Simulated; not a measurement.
# How PbF₂ refracts light

Fluorocronite (PbF₂) in the cubic space group Fm3̄m, with a = 5.927 Å. The run used PBEsol, from independent transitions between the bands, on a mesh of 10 × 10 × 10 k-points with the bands interpolated in between, with Gaussian lines of 0.17 eV full width. The curves follow from the dielectric function.

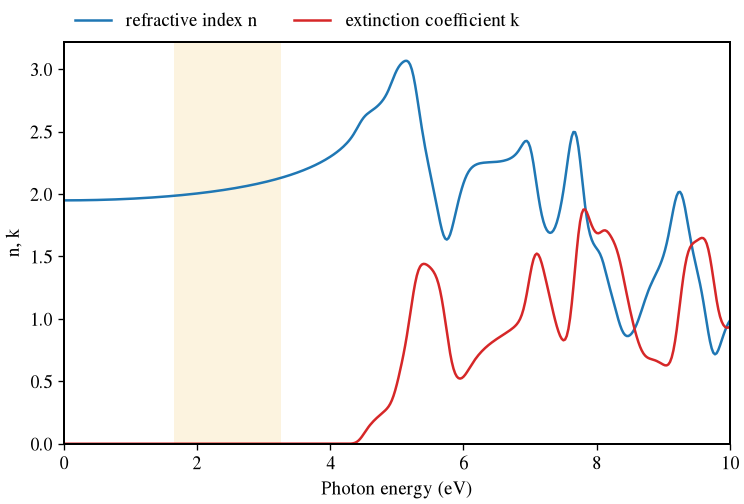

Far below the gap n is 1.95, and at 3 eV it has grown to 2.09. The smallest vertical gap is 4.46 eV. n is largest at 5.2 eV, with 3.07. k, which sets how fast the wave dies away, is largest at 7.8 eV (1.88). Visible light is shaded. All of it lies below the calculated gap, so a perfect crystal would be colourless at this level.

Excitons, which would raise the index near the gap, are left out. Local fields are left out too. Since PBEsol tends to underestimate gaps, a measured index is probably lower. Spin–orbit coupling, sizeable for Pb, isn't included.

Run time: 7.3 s on 4 threads of Arm Neoverse V2, shared host (SCF, optical response and bands, PBEsol, PbF2, 3 atoms, k-mesh 7×7×7, cutoff 420 eV, dense mesh 10×10×10).
